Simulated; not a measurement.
# BiPO4 (P2_1/m): Te_O, q = +1, part 2 of 2

How does the lattice of BiPO4 (P2_1/m) respond to Te_O at charge +1, and which states lie at the filling edge? The model is a cell of 72 host atoms with 1 O taken out and 1 Te put in.

Plane-wave PAW DFT, PBEsol; relaxation and single points of a defect supercell at fixed charge in a uniform background.

So far: Starting point; Geometry, PBEsol.

## Step 2: Geometry, PBEsol (continued)

Level of this step: plane-wave PAW DFT, PBEsol; relaxation of all atoms of a defect supercell at fixed charge in a uniform background.

The steps of the relaxation:

```
step  energy less that of the first step (eV)  largest force component (eV/Å)
   1                                   0.0000                         53.0640
   2                                 -10.8757                         10.6054
   3                                 -14.6547                          3.4249
   4                                 -16.2150                          1.5687
   5                                 -16.7495                          1.2833
   6                                 -16.8869                          0.2995
   7                                 -16.9368                          0.3246
   8                                 -16.9894                          0.4144
   9                                 -17.0199                          0.4030
  10                                 -16.9869                          0.5994
  11                                 -17.0655                          0.0955
  12                                 -17.0705                          0.1883
  13                                 -17.0747                          0.1205
  14                                 -17.0748                          0.0633
  15                                 -17.0764                          0.0393
  16                                 -17.0777                          0.0279
  17                                 -17.0783                          0.0492
  18                                 -17.0789                          0.0553
  19                                 -17.0792                          0.0420
  20                                 -17.0794                          0.0299
  21                                 -17.0796                          0.0133
  22                                 -17.0796                          0.0133
```

Relaxation step 10 was tried and not accepted.

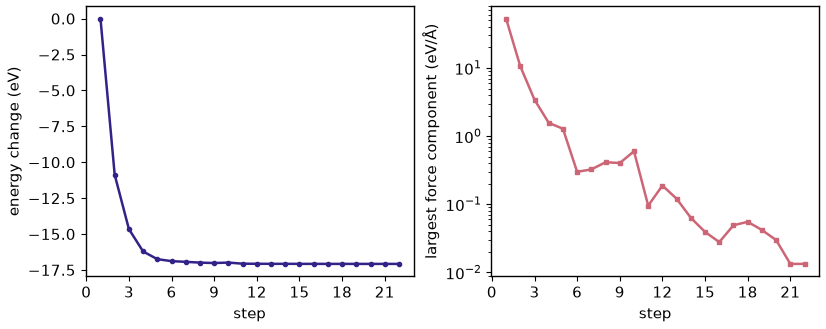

Energy and largest force along the relaxation.

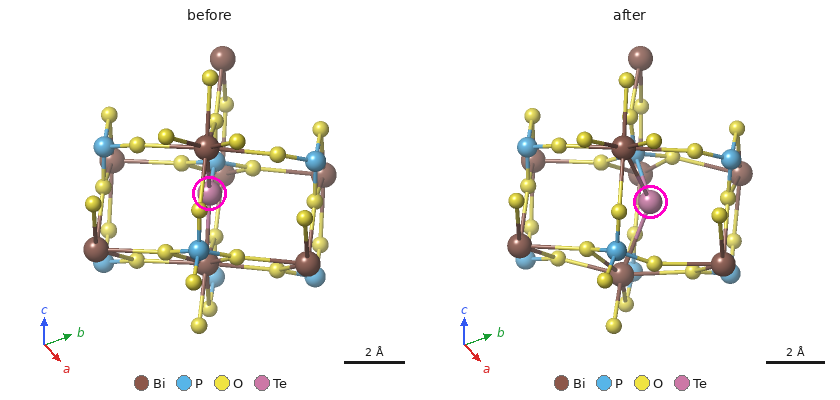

Before and after: the atoms that start within 5 Å of the centre. Te71, which moves most, is ringed if it is among them.

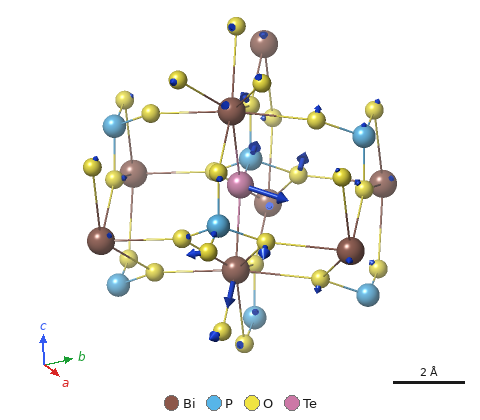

Displacements in the relaxation from the typed sites near the centre, exaggerated, the mean shift taken out; the longest in the cell stands for 0.87 Å.

The atoms that moved most (Å, from the sites as typed, ahead of the random displacement, the mean shift of all atoms taken out):

```
atom      dx      dy      dz  length
Te71   0.303   0.811  -0.099   0.871
 Bi6   0.193  -0.097  -0.485   0.531
 O59  -0.406   0.030   0.187   0.449
 O60   0.374   0.033  -0.103   0.389
 P47  -0.363   0.014   0.095   0.375
 O18   0.276  -0.117  -0.003   0.299
 O72   0.093  -0.265  -0.010   0.281
 O53  -0.210  -0.158   0.088   0.277
```

The largest force component ends at 0.0133 eV/Å, within the tolerance of 0.02 eV/Å. The energy fell by 17.08 eV, counted from the randomly displaced start.

Neighbours of Te71 at the end:

```
atom  distance (Å)
 P47         2.364
 O60         2.706
 O66         2.720
 Bi6         2.867
 O59         2.950
 O15         2.960
 O57         2.981
Bi42         2.983
 O51         3.016
```

## Step 3: Single point

The relaxed structure is kept and the sampling changed to a 2×2×2 shifted mesh. This run also reports how far each state near the gap is spread, and the spin density at the nuclei.

The sampling is now a 2×2×2 shifted mesh.

Input file qp1_M1.point/input.yaml:

```yaml
crystal:
  checkpoint: "../qp1_M1.relax.run"
  host: checkpoint
total_charge: 1
basis:
  ecutwfc: 420
  xc_grid: 2
hamiltonian:
  xc: pbesol
kpoints:
  mp_grid: { grid: [2, 2, 2], shift: [0.5, 0.5, 0.5] }
magnetization:
  spin_polarized: true
  initial_magnetization: 1
  spin_locking: { lock_magnetization: hard }
scf:
  occupations: { method: fermi_dirac, width: 0.01 }
  max_iter: 60
output:
  forces: true
  eigenvalues: true
  charged_corrections:
    epsilon: [4.41, 4.08, 4.45]
    static_epsilon: [[43.13, 0.0, -29.93], [0.0, 29.24, 0.0], [-29.93, 0.0, 48.65]]
    defect_position: [0.637772, 0.612228, 0.658806]
  eigenstates: { localisation: true }
  populations: true
  efg: {}
checkpoint:
  read: "../qp1_M1.relax.run"
  write: "../qp1_M1.point.run"
  compress: false
  write_wavefunctions: false
  write_every: 100000
```

Started as:

```console
$ dft run input.yaml --threads 4 --pin off --max-ram 7536MiB --backend cpu --events-out ev --progress --plain --runs-dir out
```

Numbers of over 12 decimals in the logs are rounded to 6 here.

The log of the run:

```text
[...]
crystal.checkpoint: the structure is that of <dir>, a `relax` run, at its step 22: its result, under pbesol at a charge of 1 e; 72 atoms read, 0 with a starting moment; crystal.structure_sha256 for this input is
Te, Bi: output.efg is read without spin–orbit coupling, which moves field gradients at and beside such atoms by some per cent and up to a factor of two; PAW files take it under magnetization.noncollinear and magnetization.spin_orbit
[...]
Crystal: 72 atoms, lattice volume = 960.266 Å³
Basis set: ecut = 420 eV, 18785 PW (Γ), exchange–correlation on 160×120×128 points (8 copies of the dense FFT grid, shifted against one another)
Bands: 341, of which v1, the nominal top of the filled ones, is band 269 counted from 1 (268 counted from 0)
Symmetry: 1 space group operations
[...]
k-points: 4 of 8 (time reversal used)
[...]
Starting moments: Σ|m| = 1 μB on 72 of 72 sites; this step starts from the density that it was given
[...]
SCF iter   7: F=-189071.874161 eV  HF=-189071.874161 eV  |F-HF|=1.37e-9  |Δ(HF+E_count)|=   7.71e-9  Δρ=4.94e-7 (↑4.54e-7 ↓4.94e-7)  dr2=7.78e-9  dr2_m=1.16e-10  M=1.000 μB ∫|m|=1.075 μB  ethr=6.10e-12  ⟨swp⟩=3.6  Hψ=6087  notcnv=0
SCF 1 converged in 7 iterations: F = -189071.874161 eV  dr2 = 7.78e-9
[...]
SCF converged after 7 iterations
Stability checked in part: among states of this total moment the steps that led to this state did not find it unstable. No probe was made; neither looks for a lower state of another moment (fixed_total_moment; see scf.lower_state_search)
Magnetization: 1.0000 μB (269.0000 up, 268.0000 down)
Absolute magnetization: 1.0775 μB (∫|ρ↑−ρ↓|, with the PAW one-centre terms)
[...]
Per-site moments (μB) at R_I (Å): [(2.721909711078132e-5, 0.979653), (0.000121484, 0.965768), (0.00064825, 0.973880), [... 69 left out ...]
Free energy (F): -189071.874161 eV
[...]
Internal energy: -189071.874161 eV  (E = F + TS)
E sigma→0 (E₀):  -189071.874161 eV
Fermi energy:    8.157419 (↑ 9.399835, ↓ 8.043963) eV
[...]
--- Forces (eV/Å), atoms counted from 1 ---
  atom   1  Bi     0.00411587    -0.00407130    -0.00433303
  atom   2  Bi    -0.01242481    -0.01320712    -0.01061412
  [... 3 atoms left out ...]
  atom   6  Bi    -0.00368210     0.00093917     0.01087066
  [... 35 atoms left out ...]
  atom  42  Bi    -0.01069867     0.00530847     0.00666266
  [... 4 atoms left out ...]
  atom  47  P     -0.00362306     0.00879657     0.01780371
  atom  48  P     -0.00824001    -0.00656428    -0.00993034
  [... 4 atoms left out ...]
  atom  53  O     -0.00495731    -0.00352882    -0.02078819
  [... 2 atoms left out ...]
  atom  56  O     -0.00761563    -0.00159963    -0.00502496
  atom  57  O      0.00350383    -0.00637046     0.00962600
  [... 1 atom left out ...]
  atom  59  O      0.00316174    -0.00443663    -0.00399954
  atom  60  O      0.00847552     0.01579024     0.00521163
  [... 10 atoms left out ...]
  atom  71  Te     0.00044043    -0.01631374    -0.00654284
  [... 1 atom left out ...]
  max |Σ_I F_I| component: 1.38e-5 eV/Å
--- PAW observables at the nuclei: V_zz in 10²¹ V/m², potentials from the cell's mean, atoms counted from 1 ---
  [... 10 lines on atoms farther from the defect left out ...]
  atom   6  Bi V_zz =   -47.994923   η = 0.1560   by run symmetry: allowed
            electrostatic potential = -17827.354533 V   contact ρ = 17884494.979796 e/Å³   contact ρ_s (e/Å³): all electrons +4.074552, valence +4.068806
  [... 70 lines on atoms farther from the defect left out ...]
  atom  42  Bi V_zz =   -33.928602   η = 0.0157   by run symmetry: allowed
[...]
atom  47  P  V_zz =    -1.576143   η = 0.8530   by run symmetry: allowed
[...]
atom  48  P  V_zz =    +1.039624   η = 0.2957   by run symmetry: allowed
[...]
atom  53  O  V_zz =    +6.800784   η = 0.9489   by run symmetry: allowed
[...]
atom  56  O  V_zz =    +7.822683   η = 0.5919   by run symmetry: allowed
[...]
atom  57  O  V_zz =    +8.041213   η = 0.4421   by run symmetry: allowed
[...]
atom  59  O  V_zz =    +7.677485   η = 0.6302   by run symmetry: allowed
[...]
atom  60  O  V_zz =    +8.842859   η = 0.1245   by run symmetry: allowed
[...]
atom  71  Te V_zz =   -49.068392   η = 0.5080   by run symmetry: allowed
[...]
--- Charged-cell corrections in eV (Makov–Payne, q = +1.000 e, ε = [4.410, 4.080, 4.450] of the electrons, [[43.130, 0.000, -29.930], [0.000, 29.240, 0.000], [-29.930, 0.000, 48.650]] with the ions) ---
[...]
F Makov-Payne    = n/a  (the rows are of the electrons' constant alone; dft place-levels tells what screens the charge)
[...]
--- Band table (eV; the first three rows and the last of 8) ---
[...]
[... further k-points left out ...]
--- Löwdin populations: 72 sites ---
  site symbol       q [e]    m [muB]
     0     Bi     13.4046     0.0001
     1     Bi     13.4111     0.0003
  [... 3 atoms left out ...]
     5     Bi     13.5852     0.0121
  [... 35 atoms left out ...]
    41     Bi     13.5343     0.0213
  [... 4 atoms left out ...]
    46      P      3.2366    -0.0044
    47      P      2.9118    -0.0018
  [... 4 atoms left out ...]
    52      O      6.7657     0.0069
  [... 2 atoms left out ...]
    55      O      6.7681     0.0099
    56      O      6.7962     0.0620
  [... 1 atom left out ...]
    58      O      6.7733     0.0493
    59      O      6.8224    -0.0003
  [... 10 atoms left out ...]
    70     Te     15.5890     0.6386
  [... 1 atom left out ...]
  spilling = 0.011228 (of n_electrons = 537.000000)
```

Elapsed: 4 min, on 4 threads of Arm Neoverse V2, shared host; peak memory 5.8 GiB; 15 min of CPU time.

The column dr2 measures how far the density is from self-consistency, as an energy; F and HF (Harris–Foulkes) agree once it is small.

Under PBEsol at a 2×2×2 shifted mesh the largest force component on this structure is 0.02 eV/Å.

From eigenstates.tsv, first k-point; energies on the run's zero. The participation number counts the atoms that a state is spread over, of 72; bands count from 0.

```
spin  band  energy (eV)  occupation  participation  largest share on  share
down   262        6.664        1.00           38.9               O33   0.06
down   263        6.708        1.00           39.1               O33   0.05
down   264        6.729        1.00           41.3               O61   0.06
down   265        6.885        1.00           47.9               O60   0.04
down   266        7.219        1.00           12.1              Te71   0.17
down   267        7.616        1.00            6.3              Te71   0.37
down   268        8.450        0.00            3.9              Te71   0.48
down   269       11.135        0.00           16.8               Bi6   0.18
down   270       11.276        0.00           33.1               Bi6   0.11
down   271       11.361        0.00           41.4               Bi6   0.05
down   272       11.469        0.00           30.0              Bi37   0.10
  up   263        6.696        1.00           38.0               O27   0.05
  up   264        6.718        1.00           40.2               O61   0.06
  up   265        6.870        1.00           46.2               O60   0.05
  up   266        7.145        1.00           13.5              Te71   0.16
  up   267        7.488        1.00            6.7              Te71   0.36
  up   268        7.856        1.00            4.2              Te71   0.46
  up   269       11.100        0.00           15.6               Bi6   0.19
  up   270       11.257        0.00           27.5               Bi6   0.13
  up   271       11.345        0.00           42.0               Bi5   0.05
  up   272       11.447        0.00           29.0               Bi6   0.11
  up   273       11.513        0.00           37.0              Bi39   0.07
```

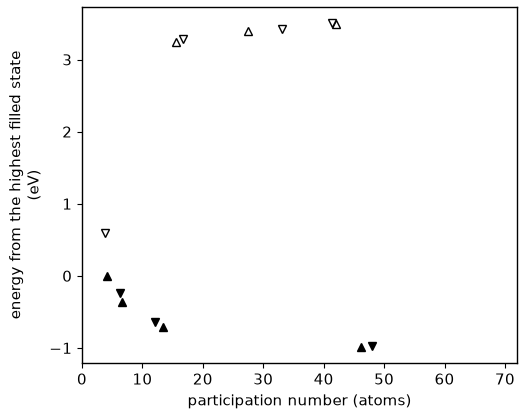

States next to the filling edge at the first k-point: energy against spread. Filled marks are occupied, open marks empty; triangles up and down are the spins.

Under PBEsol at the first k-point of a 2×2×2 shifted mesh, the highest filled state is spin up, spread over 4 of 72 atoms, and the lowest empty one, 0.59 eV above it, is spin down, spread over 4 of 72 atoms.

Valence electrons by atom (Löwdin), nearest atoms first, with the excess over far atoms of the same element, which can also hold differences between inequivalent host sites (the log counts sites from 0):

```
atom  distance from the centre (Å)  electrons  excess
Te71                          0.87     15.589       -
 P47                          1.91      3.237   0.350
 O56                          2.64      6.768  -0.022
 O53                          2.69      6.766  -0.024
 O57                          2.80      6.796   0.006
Bi42                          2.84     13.534   0.124
 O59                          2.91      6.773  -0.017
 Bi6                          2.93     13.585   0.175
```

The largest moments in the atoms' spheres: Te71 0.22, O66 0.09, O57 0.05, O59 0.04, O15 0.01, O35 0.01 μB.

Contact couplings A = (2/3) μ0 ge μB gN μN ρs / (2S h), for each element's most abundant magnetic isotope:

```
atom  isotope  distance from the centre (Å)  contact spin density (e/Å³)  A (MHz)
Bi42    209Bi                          2.84                         9.86   1067.5
 Bi6    209Bi                          2.93                         4.07    441.3
Te71    125Te                          0.87                         1.39   -291.9
Bi40    209Bi                          6.00                        0.770     83.4
 Bi3    209Bi                          5.64                        0.462     50.0
 O66      17O                          3.52                        0.503    -45.2
 P47      31P                          1.91                       -0.166    -44.6
Bi38    209Bi                          4.30                        0.268     29.1
Bi39    209Bi                          4.45                        0.266     28.8
 Bi4    209Bi                          6.26                        0.223     24.2
```

From the caveats of place-levels on the PBEsol run of this state at a 2×2×2 shifted mesh, each cut to its opening words:

- charge +1 (1 μB): it parts from the run at its places by a charge that spreads by about 1.6 Å along one vector (1.5 Å or more is wide), by its potential at epsilon [4.41, 4.08, [...]

## Step 4: What came out

```json
{
 "charge": "+1",
 "total moment": "1.00 μB, locked in the input",
 "energy gained in the first finished relaxation of this state as set up": "17.08 eV, from the randomly displaced start",
 "largest displacement from the ideal sites": "0.87 Å",
 "neighbours of Te71": "P 2.36, O 2.71, O 2.72, Bi 2.87, O 2.95, O 2.96, O 2.98, Bi 2.98, O 3.02 Å",
 "correction by place-levels, image charge and alignment (PBEsol)": "0.42 eV",
 "move of Te71 off its site": "0.87 Å",
 "highest filled state at the first k-point": "spin up, spread over 4 of 72 atoms",
 "lowest empty state at the first k-point": "0.59 eV above it, spin down, spread over 4 of 72 atoms",
 "largest contact hyperfine coupling": "1068 MHz (209Bi, Bi42)"
}
```

What this shows: At charge +1 the cell relaxes by 17.08 eV from its start (a figure that depends in part on that start) in its first finished relaxation; after the last one (PBEsol) atoms stand up to 0.87 Å from the ideal sites; at the first k-point the highest filled state is spread over 4 of 72 atoms and the lowest empty one lies 0.59 eV above it. place-levels (PBEsol) holds charge +1 at 1 μB, and puts (+1/0) at 1.09 eV above the valence top, with a gap of 3.75 eV. The energy fell by 17.080 eV from the randomly displaced start; against the sites as typed, Te71 ends farthest off, by 0.87 Å, once the mean shift is taken out. Te71 ends 0.87 Å from where it was put, so the defect's name tells the start alone. Against a neutral run at the same places, place-levels reads the difference in charge as wide (1.56 Å where it is widest against the cell, wide from 1.48 Å); the carrier so read can be that of either run. Limits: the images are only 8.6 Å apart; PBEsol makes the gap too small and tends to spread out bound carriers; spin–orbit coupling, which can matter with heavy atoms, is left out.

[Logs are printed without paths, hosts, clocks, repeated set-up lines and the standing remarks that a program may print on its own settings, such as how far it seeks lower states.]

[Hosts, paths, dates, database ids (printed as entryN), source tags and the programs' standing remarks are cut or masked in the printed files.]

[A defect's name tells the site on which it was built; relaxed atoms can leave that site.]

[For some hosts the program warned that the k-mesh of the response run may be too coarse for force constants and the static dielectric constant; such warnings are not shown here.]
